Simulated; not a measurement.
# How the atoms sit in SrTeO₃

SrTeO₃ in the monoclinic space group P2₁/c; a = 6.797 Å, b = 7.236 Å, c = 8.720 Å and β = 126.8°. The picture shows the structure after relaxing cell and atoms with r²SCAN.

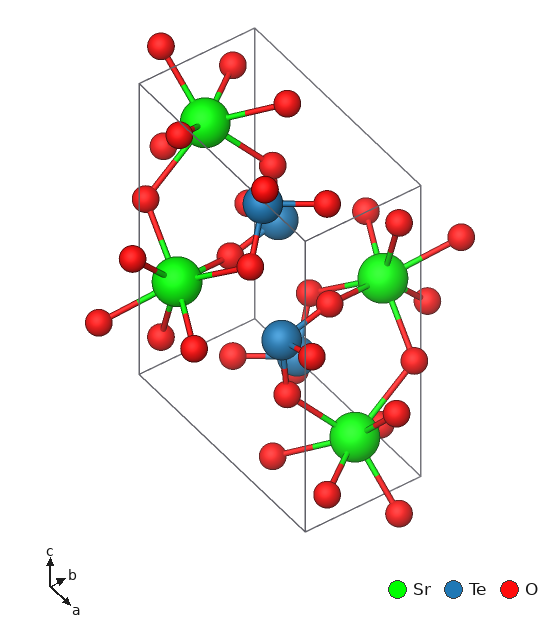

Thin lines mark the conventional cell. Atoms beyond the cell are drawn where they complete the neighbours of those inside.

Around each Sr lie seven O, 2.53–2.81 Å away. Around each Te lie three O, 1.86–1.88 Å away. The bonds link all atoms into one three-dimensional net.

With 4 formula units in a cell of 343.5 Å³ the density is 5.09 g/cm³. Whether SrTeO₃ takes this structure at room conditions isn't tested here.

Run time: 4.3 min on 4 threads of Arm Neoverse V1, shared host (cell relaxation, r2SCAN, SrTeO3, 20 atoms, k-mesh 5×4×4, cutoff 500 eV).
